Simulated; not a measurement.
# N vacancy in Ge₃N₄: how the atoms around it move

An N vacancy in Ge₃N₄, a crystal with space group P6₃/m: charge state +2, in a supercell of 41 atoms whose total spin moment was set to 1 μB. The atoms were relaxed with PBEsol.

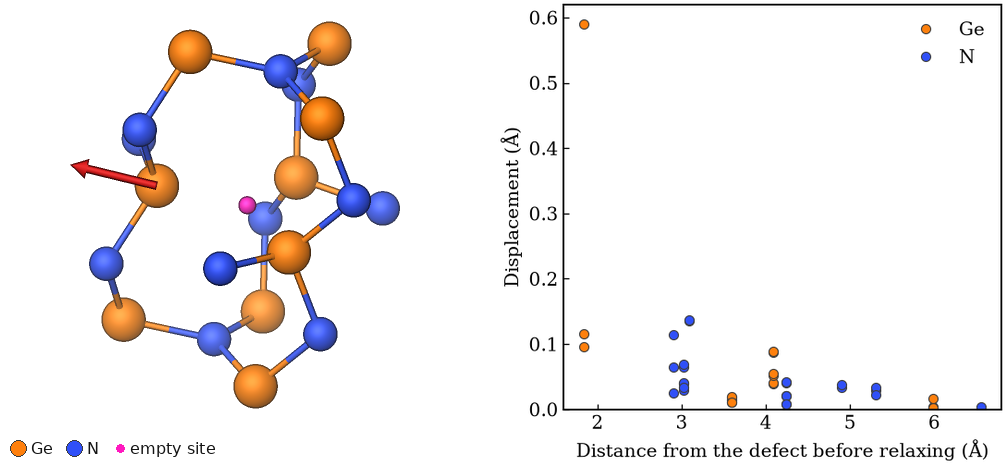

Left: the surroundings of the defect before relaxing, with arrows 3 times as long as the displacements. Right: how far each atom moves.

The nearest neighbours of the empty site are three Ge. Their distance from it grows from 1.83 to 2.10 Å on average. They don't all do so alike: afterwards they lie between 1.92 and 2.42 Å away. The largest displacement is 0.59 Å; beyond 4.0 Å, half the shortest distance between a defect and its periodic image, no atom moves by more than 0.09 Å.

Cost of the run (relaxation of atoms, PBEsol, spin-polarised, Ge18N23, 41 atoms, charge +2, k-mesh 1×1×1, cutoff 420 eV): 2.8 min of wall time on 4 threads of Arm Neoverse V2, shared host.
